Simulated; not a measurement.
## CuI (Marshite): optical spectrum from first principles

What colour and refractive index does CuI (Marshite) have at this level of theory? The cell comes from an older database entry, whose edges can differ from later determinations, mostly by under a per cent.

Program: an electronic-structure code. Level of theory: DFT, PBE, plane-wave PAW, default files, scalar-relativistic, independent-particle optical response without local fields. Results are calculated unless marked as measured.

The database entry behind the starting cell differs from later determinations by our own check (about 0.15 % long (mineral sample)), so it need not match the best structure at ambient conditions.

### 1. The starting structure

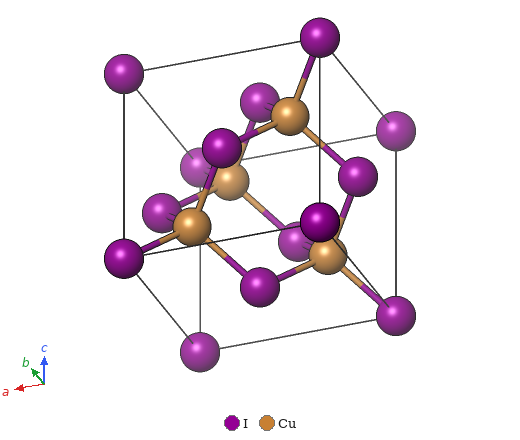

Start, viewed from a free direction; iodine purple, copper orange. This picture shows the conventional cell, with its axes. Bonds to atoms that aren't drawn are left out. Some periodic images of atoms are drawn too.

### 2. Ground state and bands

First the ground state: is it a metal or has it a gap?

This step: DFT, PBE, plane-wave PAW, default files, scalar-relativistic, ground state.

input.yaml

```yaml
crystal:
  lattice:
    - [0.0, 3.0315, 3.0315]
    - [3.0315, 0.0, 3.0315]
    - [3.0315, 3.0315, 0.0]
  atoms:
    - { symbol: I, position: [0.0, 0.0, 0.0] }
    - { symbol: Cu, position: [0.75, 0.75, 0.75] }
kpoints:
  mp_grid: { grid: [7, 7, 7] }
  band_path:
    path:
      - [[0.0, 0.0, 0.0], [0.5, 0.0, 0.5], [0.5, 0.25, 0.75], [0.375, 0.375, 0.75], [0.0, 0.0, 0.0], [0.5, 0.5, 0.5], [0.625, 0.25, 0.625], [0.5, 0.25, 0.75], [0.5, 0.5, 0.5], [0.375, 0.375, 0.75]]
      - [[0.625, 0.25, 0.625], [0.5, 0.0, 0.5]]
    npoints: 5
scf:
  occupations: { method: fermi_dirac, width: 0.05 }
  n_extra_bands: 6
hamiltonian:
  xc: pbe
  pseudopotentials: { kind: paw }
output:
  forces: true
  stress: true
  populations: true
  write_bands: true
```

The run is started by

```console
$ dft run input.yaml --threads 4 --pin off --max-ram 8192MiB --backend cpu --events-out ev --progress --plain --runs-dir out
```

Numbers of over 12 decimals in the logs are rounded to 6 here.

Output:

```text
scf.n_extra_bands = 6 over 18 filled bands (N_el = 36.0): the run solves 24 bands
Engine: dft, x86_64-unknown-linux-gnu
Pseudopotentials: kind: paw
Pseudopotential: I, paw, valence charge 17, recommended cutoff 420 eV (normal), I.paw
Pseudopotential: Cu, paw, valence charge 19, recommended cutoff 420 eV (normal), Cu.paw
Functional definition: PBE
  parameter kappa = 0.804
  parameter beta = 0.066725
  exchange = pbe_x(kappa = kappa, mu = beta*pi^2/3)
  correlation = pbe_c(beta = beta)
Crystal: 2 atoms, lattice volume = 55.719 Å³
Basis set: ecut = 420 eV, 1067 PW (Γ), exchange–correlation on 60×60×60 points (8 copies of the dense FFT grid, shifted against one another)
Bands: 24, of which v1, the nominal top of the filled ones, is band 18 counted from 1 (17 counted from 0)
Symmetry: 24 space group operations
Space group: F-43m (ITA 216), of the structure as read, at distance tolerance 3.8e-5 Å
k-points: 20 of 343 (time reversal used)
Non-local potential: I, projectors of the file, l = 0: 2, l = 1: 2, l = 2: 2, l = 3: 2
Non-local potential: Cu, projectors of the file, l = 0: 3, l = 1: 2, l = 2: 3, l = 3: 1
PAW form: soft (Blöchl's): semilocal exchange-correlation on the pseudo side does not see the compensation charge
PAW one-centre angular grid: I, 590 points (default); XC on 64 Gauss nodes
PAW one-centre angular grid: Cu, 590 points (default); XC on 64 Gauss nodes
Initial density: superposition of atomic densities (neutral atoms: chi_scale 0, normalization atom), corrected by the library's trained network
Initial wavefunctions: pseudopotential atomic-orbital guess
Functional: x = pbe(κ = 0.804, μ = 0.219515), c = pbe(β = 0.066725)
SCF iter   1: F=—  HF=-14138.365493 eV  |F-HF|=—  |Δ(HF+E_count)|=         —  Δρ=1.29e-3  dr2=7.43e-4  ethr=1.77e-3  ⟨swp⟩=6.2  Hψ=2387  notcnv=0
preconditioner: auto → none  [insulator: Δε(μ)=1.133 eV  Ē_g=10.416 eV  σ=0.050 eV  W_gap=1.00  n_scr=14 (ndim 8)  ℏωp=21.1 eV  f_vac=0.179  D(μ)=0.00/eV (n_scr^D=0)  ε∞_Penn≈5.1]
SCF iter   2: F=—  HF=-14138.365683 eV  |F-HF|=—  |Δ(HF+E_count)|=   1.90e-4  Δρ=2.26e-3  dr2=1.77e-3  ethr=2.06e-6  ⟨swp⟩=3.0  Hψ=1057  notcnv=0  defer=15
SCF iter   3: F=—  HF=-14138.365291 eV  |F-HF|=—  |Δ(HF+E_count)|=   3.92e-4  Δρ=2.05e-4  dr2=1.81e-5  ethr=2.06e-6  ⟨swp⟩=2.1  Hψ=771  notcnv=0  defer=15
SCF iter   4: F=—  HF=-14138.365330 eV  |F-HF|=—  |Δ(HF+E_count)|=   3.86e-5  Δρ=6.60e-5  dr2=1.47e-6  ethr=5.03e-8  ⟨swp⟩=2.0  Hψ=638  notcnv=0  defer=15
SCF iter   5: F=—  HF=-14138.365336 eV  |F-HF|=—  |Δ(HF+E_count)|=   6.91e-6  Δρ=2.25e-5  dr2=2.73e-7  ethr=4.08e-9  ⟨swp⟩=2.2  Hψ=653  notcnv=0  defer=15
SCF iter   6: F=-14138.365337 eV  HF=-14138.365337 eV  |F-HF|=7.60e-9  |Δ(HF+E_count)|=   5.60e-7  Δρ=5.12e-6  dr2=9.06e-9  ethr=2.78e-10  ⟨swp⟩=9.0  Hψ=2506  notcnv=0
SCF 1 converged in 6 iterations: F = -14138.365337 eV  dr2 = 9.06e-9
  greatest PAW one-centre occupation: 1.000 electrons in one spin orbital (limit 2), on the Cu atom at site 1 (counted from 0), in its partial waves of l = 0
NSCF: frozen V_eff on 52 k-points
SCF converged after 6 iterations
Free energy (F): -14138.365337 eV
Harris-Foulkes:  -14138.365337 eV  (|F-HF|=7.60e-9)
Internal energy: -14138.365337 eV  (E = F + TS)
E sigma→0 (E₀):  -14138.365337 eV
Entropy (-TS):   -0.000000 eV (-0.000 meV/atom)
Fermi energy:    8.751530 eV
--- Per-component energies (eV) ---
  E_band       = -867.471192
  E_kinetic    = 489.433231
  E_local      = -7622.568489  (includes V_loc(G=0)·N_el)
  E_nonlocal   = 313.625771
  E_hartree    = 3542.868562
  E_xc         = -215.249536
  E_vxc        = -241.060762  (∫ρ·V_xc dr)
  E_paw        = -6492.343722  (= ΣΔE_a)
  E_vpaw       = -892.631956  (= ΣTr[D̂ρ^β])
  E_aug_tail   = 0.000298  (compensation charges beyond the density's cutoff)
  E_ewald      = -4154.131452
  E_smearing   = -0.000000  (= −TS)
  E_closure    = -0.000000  (closes the sum)
  Σ components = -14138.365337   (vs F -14138.365337, Δ=0.00e0)
--- Forces (eV/Å), atoms counted from 1 ---
  atom   1  I     -0.00000000     0.00000000    -0.00000000
  atom   2  Cu     0.00000000     0.00000000     0.00000000
  max |Σ_I F_I| component: 9.25e-18 eV/Å
--- Stress (GPa, compression-positive) ---
        0.318797      -0.000000       0.000000
        0.000000       0.318797       0.000000
       -0.000000       0.000000       0.318797
  P = ⅓ Tr σ = 0.3188 GPa (3.188 kbar)
--- Band table (eV; the first three rows and the last of 20) ---
  k-point 0: bands = [... 14 lower, 6.3076, 8.1563, 8.1563, 8.1563, 9.2775, 13.0321, 13.0321, 13.0321, ... 2 higher]
  k-point 1: bands = [... 14 lower, 6.3002, 7.4280, 8.0089, 8.0089, 10.0812, 12.9615, 13.3052, 13.3052, ... 2 higher]
  k-point 2: bands = [... 14 lower, 6.3019, 6.7497, 7.7098, 7.7098, 10.4148, 13.6291, 13.6291, 14.0134, ... 2 higher]
  k-point 19: bands = [... 14 lower, 6.3048, 6.4425, 6.5781, 6.9376, 12.0265, 13.0266, 14.3744, 15.1079, ... 2 higher]
--- Löwdin populations: 2 sites ---
  site symbol       q [e]
     0      I     17.2723
     1     Cu     18.5491
  spilling = 0.004963 (of n_electrons = 36.000000)
```

It took 2.1 s on 4 threads of Intel Xeon at 2.70GHz, shared host; peak memory 0.4 GiB; 6.5 s of CPU time.

Reading the cycles: dr2 is the Hartree energy of the density residual (eV), the measure of convergence; HF is the Harris–Foulkes estimate of the energy, which meets the free energy F at convergence.

Numbers from this step:

| Quantity | Value |
| --- | --- |
| free energy | -14138.3653 eV |
| Fermi energy | 8.752 eV |
| gap by band count | 1.121 eV |
| electrons | 36 |
| symmetry operations | 24 |
| pressure | 0.3188 GPa |
| volume | 55.72 Å³ |
| gap on the path | 1.121 eV |
| least direct gap on the path | 1.121 eV |

There is a gap, 1.12 eV on the path, so no carriers' term is needed. The cell is left with a pressure of 0.3 GPa, as it stands unrelaxed at this level.

Electronic bands along the path, in eV, zero at the Fermi level; v1 is the highest filled band, c1 the lowest empty one:

| point | v4 | v3 | v2 | v1 | c1 | c2 | c3 | c4 |
| --- | --- | --- | --- | --- | --- | --- | --- | --- |
| Γ | -2.44 | -0.59 | -0.59 | -0.59 | 0.53 | 4.28 | 4.28 | 4.28 |
| X | -2.39 | -2.36 | -2.09 | -2.09 | 2.12 | 2.30 | 8.57 | 9.15 |
| W | -2.49 | -2.36 | -2.19 | -1.85 | 3.89 | 4.06 | 5.42 | 5.79 |
| K | -2.42 | -2.30 | -2.10 | -1.84 | 2.50 | 4.02 | 6.95 | 7.27 |
| Γ | -2.44 | -0.59 | -0.59 | -0.59 | 0.53 | 4.28 | 4.28 | 4.28 |
| L | -2.42 | -2.37 | -1.30 | -1.30 | 1.54 | 4.82 | 4.82 | 6.79 |
| U | -2.42 | -2.30 | -2.10 | -1.84 | 2.50 | 4.02 | 6.95 | 7.27 |
| W | -2.49 | -2.36 | -2.19 | -1.85 | 3.89 | 4.06 | 5.42 | 5.79 |
| L | -2.42 | -2.37 | -1.30 | -1.30 | 1.54 | 4.82 | 4.82 | 6.79 |
| K | -2.42 | -2.30 | -2.10 | -1.84 | 2.50 | 4.02 | 6.95 | 7.27 |
| jump to U | -2.42 | -2.30 | -2.10 | -1.84 | 2.50 | 4.02 | 6.95 | 7.27 |
| X | -2.39 | -2.36 | -2.09 | -2.09 | 2.12 | 2.30 | 8.57 | 9.15 |

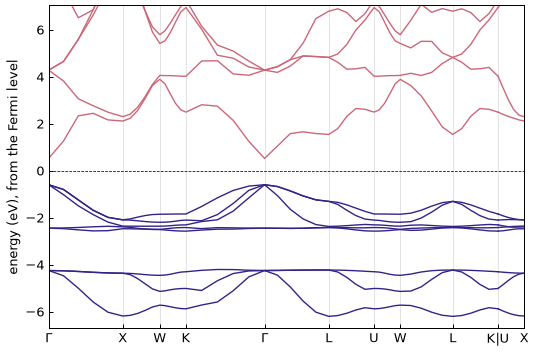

Electronic bands along the path; lines of filled and empty bands in two colours.

### 3. Spectrum

With the density converged, the vertical transitions are summed over the zone.

This step: DFT, PBE, plane-wave PAW, default files, scalar-relativistic, independent-particle optical response without local fields.

input.yaml, the sections that differ from step 2:

```yaml
kpoints:
  mp_grid: { grid: [7, 7, 7] }
scf:
  occupations: { method: fixed }
output:
  optics:
    e_range: [0, 14]
    de: 0.05
    sigma: 0.1
    nscf_kmesh: { grid: [6, 6, 6] }
    bands: { spectra_wanted_up_to: 14 }
# crystal, hamiltonian: as in step 2
```

Output:

```text
[...]
Crystal: 2 atoms, lattice volume = 55.719 Å³
Basis set: ecut = 420 eV, 1067 PW (Γ)
Bands: 22, of which v1, the nominal top of the filled ones, is band 18 counted from 1 (17 counted from 0)
[... 1 set-up line as in the run before ...]
[...]
k-points: 20 of 343 (time reversal used)
[...]
SCF iter   1: F=—  HF=-14138.365415 eV  |F-HF|=—  |Δ(HF+E_count)|=         —  Δρ=1.26e-3  dr2=6.97e-4  ethr=1.77e-3  ⟨swp⟩=5.0  Hψ=1784  notcnv=0  defer=36
[...]
SCF iter   9: F=-14138.365338 eV  HF=-14138.365338 eV  |F-HF|=7.28e-12  |Δ(HF+E_count)|=  1.46e-11  Δρ=1.57e-7  dr2=7.87e-12  ethr=1.00e-12  ⟨swp⟩=6.5  Hψ=1726  notcnv=0
SCF 1 converged in 9 iterations: F = -14138.365338 eV  dr2 = 7.87e-12
[...]
NSCF: frozen V_eff on 16 k-points
[...]
output.optics: what the bands over the 37 summed would add to eps1, eps2 and the energy-loss function is held between a lower and an upper bound (9 Lanczos steps). eps1, eps2 and their loss function (loss_summed_bands) are given on every row as the summed bands alone make them. Along an axis, on a row where the two bounds hold the loss function to about 1 % of the greater of itself and 0.5 % of |1/eps|, its cell (loss_completed) is given, with the completed eps1 and eps2 that it is formed of (a cell that is left empty reads nan in the table and null in the record). The two bounds hold it so along every axis on all 281 rows up to 14.000 eV. [rest of the remark cut]
SCF converged after 9 iterations
Free energy (F): -14138.365338 eV
[...]
Internal energy: -14138.365338 eV  (E = F + TS)
E sigma→0 (E₀):  -14138.365338 eV
Fermi energy:    8.156320 eV
[...]
--- Band table (eV; the first three rows and the last of 20) ---
  k-point 0: bands = [... 14 lower, 6.3076, 8.1563, 8.1563, 8.1563, 9.2775, 13.0321, 13.0321, 13.0321]
  k-point 1: bands = [... 14 lower, 6.3002, 7.4280, 8.0089, 8.0089, 10.0812, 12.9615, 13.3052, 13.3052]
  k-point 2: bands = [... 14 lower, 6.3019, 6.7497, 7.7098, 7.7098, 10.4148, 13.6291, 13.6291, 14.0133]
  k-point 19: bands = [... 14 lower, 6.3048, 6.4425, 6.5781, 6.9376, 12.0265, 13.0265, 14.3743, 15.1078]
```

Wall time 7.4 s (4 threads); peak memory 0.64 GiB; 23 s of CPU time.

This step gave:

| Item | Value |
| --- | --- |
| electronic dielectric constant ε∞, mean over x, y and z (by symmetry where fewer were run) | 6.796 |
| absorption onset, first axis (α over 10⁴ cm⁻¹, or the direct gap if that lies higher) | 1.196 eV |
| main peak of Im epsilon, first axis | 6.896 eV |
| photocurrent from vertical transitions in a film 500 nm thick on a perfect mirror (two passes), AM1.5G, no front reflection, all carriers collected | 39.37 mA/cm² |
| least direct gap on the mesh | 1.121 eV |
| bands summed | 37 |
| spectra valid up to | 22.18 eV |
| program's estimate of the k-sum error in Im epsilon | 0.31 % |
| electrons in the f-sum | 14.26 |

The Im ε, any direction has structure finer than the step of the table below, so its rows give means over 1 eV, whole bins alone (the curve runs from 0 to 14 eV). Peaks (eV: height): 4.3: 11.7, 6.0: 10.6, 6.9: 13.4.

Table of Im ε, any direction by photon energy; means over each step:

| photon energy (eV) | Im ε, any direction |
| --- | --- |
| 1 | 0.264 |
| 2 | 1.23 |
| 3 | 3.56 |
| 4 | 5.71 |
| 5 | 5.38 |
| 6 | 8.02 |
| 7 | 9.18 |
| 8 | 3.70 |
| 9 | 4.03 |
| 10 | 2.45 |
| 11 | 1.30 |
| 12 | 1.17 |
| 13 | 1.03 |

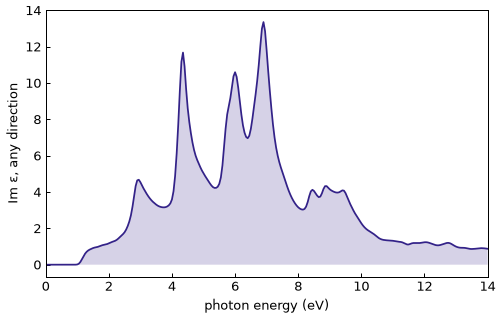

Im ε, any direction against photon energy.

Re ε, any direction against photon energy:

| photon energy (eV) | Re ε, any direction |
| --- | --- |
| 0 | 6.80 |
| 1 | 7.40 |
| 2 | 7.81 |
| 3 | 7.46 |
| 4 | 9.55 |
| 5 | 3.85 |
| 6 | 4.15 |
| 7 | -3.00 |
| 8 | -1.48 |
| 9 | -1.01 |
| 10 | -2.09 |
| 11 | -0.938 |
| 12 | -0.411 |
| 13 | -0.376 |
| 14 | -0.0819 |

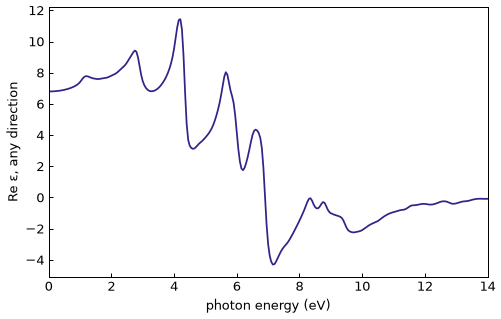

Re ε, any direction against photon energy.

The loss function −Im 1/ε at q → 0, any direction by energy loss; read off at these points:

| energy loss (eV) | loss function −Im 1/ε at q → 0, any direction |
| --- | --- |
| 0.0 | 0 |
| 1.0 | 2.3e-4 |
| 2.0 | 0.0188 |
| 3.0 | 0.0595 |
| 4.0 | 0.0345 |
| 5.0 | 0.125 |
| 6.0 | 0.0818 |
| 7.0 | 0.0796 |
| 8.0 | 0.260 |
| 8.2 | 0.316 |
| 9.0 | 0.228 |
| 10.0 | 0.238 |
| 11.0 | 0.504 |
| 12.0 | 0.729 |
| 12.5 | 0.868 |
| 13.0 | 0.879 |
| 14.0 | 1.13 |

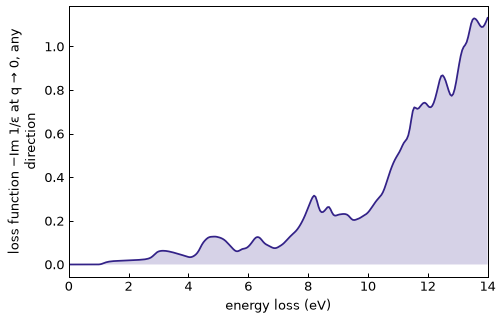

Loss function −Im 1/ε at q → 0, any direction, plotted against energy loss.

The reflectivity at normal incidence, any direction has structure finer than the step of the table below, so its rows give means over 1 eV, whole bins alone (the curve runs from 0 to 14 eV). Peaks (eV: height): 2.9: 28.1, 4.3: 39.0, 6.0: 38.2, 7.2: 53.0, 10.1: 48.6, 12.9: 27.7.

Table of reflectivity at normal incidence, any direction by photon energy; means over each step:

| photon energy (eV) | reflectivity at normal incidence, any direction (%) |
| --- | --- |
| 1 | 21.4 |
| 2 | 23.0 |
| 3 | 25.5 |
| 4 | 29.9 |
| 5 | 25.4 |
| 6 | 33.1 |
| 7 | 45.8 |
| 8 | 37.9 |
| 9 | 34.1 |
| 10 | 46.9 |
| 11 | 39.4 |
| 12 | 27.7 |
| 13 | 24.8 |

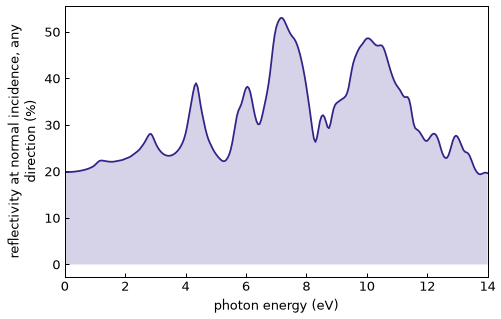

Reflectivity at normal incidence, any direction against photon energy.

The refractive index n and extinction k by photon energy:

| photon energy (eV) | n | k |
| --- | --- | --- |
| 0 | 2.61 | 0 |
| 1 | 2.72 | 0.00227 |
| 2 | 2.80 | 0.210 |
| 3 | 2.85 | 0.798 |
| 4 | 3.14 | 0.571 |
| 5 | 2.26 | 1.11 |
| 6 | 2.79 | 1.90 |
| 7 | 2.14 | 2.75 |
| 8 | 1.00 | 1.58 |
| 9 | 1.28 | 1.62 |
| 10 | 0.708 | 1.61 |
| 11 | 0.582 | 1.13 |
| 12 | 0.667 | 0.925 |
| 13 | 0.587 | 0.849 |
| 14 | 0.632 | 0.694 |

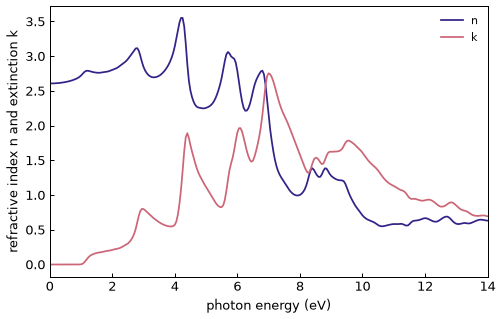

Refractive index n and extinction k, plotted against photon energy.

At chosen wavelengths:

| wavelength (nm) | n | k | R (%) | 1/α |
| --- | --- | --- | --- | --- |
| 1550 | 2.67 | 0.000 | 20.6 | over 1 mm |
| 1064 | 2.79 | 0.064 | 22.3 | 1.3 µm |
| 633 | 2.80 | 0.205 | 22.6 | 246 nm |
| 532 | 2.89 | 0.257 | 23.9 | 165 nm |
| 450 | 3.11 | 0.522 | 27.5 | 69 nm |
| 405 | 2.79 | 0.777 | 25.4 | 42 nm |
| 308 | 3.20 | 0.596 | 28.9 | 41 nm |

Rows near the edge hang on the gap, which this functional as a rule makes too small, and phonon-assisted absorption is left out.

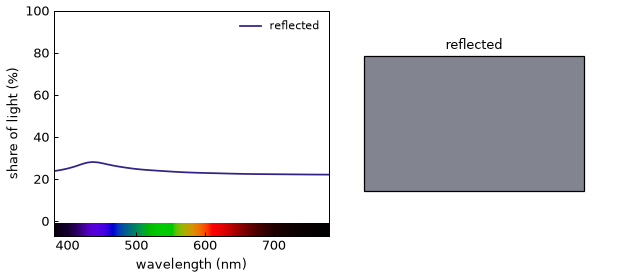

Light reflected across the visible range, with the colour that it makes of daylight (sRGB).

A polished face would reflect 24 % of daylight and look grey (CIE x = 0.300, y = 0.313 under D65).

The f-sum over the summed bands holds 14.3 of the cell's 36 electrons outside the frozen cores, 20 of which lie in bands more than 12 eV below the Fermi level, whose transitions come at higher energies. Up to 14 eV the strength has a mean oscillator energy of 6.0 eV, close to the main peak.

### 4. Summary of results

- gap on the path: 1.12 eV
- least direct gap on the path: 1.12 eV
- electronic dielectric constant ε∞, mean over x, y and z (by symmetry where fewer were run) (independent particles): 6.80
- absorption onset, first axis (α over 10⁴ cm⁻¹, or the direct gap if that lies higher): 1.20 eV
- main peak of Im epsilon, first axis: 6.90 eV
- photocurrent from vertical transitions in a film 500 nm thick on a perfect mirror (two passes), AM1.5G, no front reflection, all carriers collected: 39.4 mA/cm²

**Reading.** At this level (PBE, independent particles) CuI has ε∞ = 6.80 and n = 2.67 at 1550 nm; absorption sets in near 1.2 eV, and Im ε peaks at 6.9 eV. The gap on the path is direct, 1.12 eV. The absorption coefficient passes 10⁴ cm⁻¹ at 1.20 eV, in the infrared, so it absorbs across the visible. Distinct maxima of Im ε, read by a parabola through the highest points, lie at 2.94 eV (4.7), 4.35 eV (12), 6.00 eV (11) and 6.90 eV (13). The f-sum over the summed bands holds 14.3 of the cell's 36 electrons outside the frozen cores, 20 of which lie in bands more than 12 eV below the Fermi level, whose transitions come at higher energies. Up to 14 eV the strength has a mean oscillator energy of 6.0 eV, close to the main peak. A polished face would reflect 24 % of daylight and look grey (CIE x = 0.300, y = 0.313 under D65). Excitons and phonon-assisted transitions are missing, and so are local fields; PBE gaps are as a rule too small, which pulls the onset down and ε∞ up. In the base run ε includes the program's bounded estimate of what the bands above those summed add. Spin-orbit coupling is left out although heavy atoms are present.

[Logs are printed without paths, hosts, clocks, repeated set-up lines and the standing remarks that a program may print on its own settings, such as how far it seeks lower states.]

[Hosts, paths, dates, database ids (printed as entryN), source tags and the programs' standing remarks are cut or masked in the printed files.]
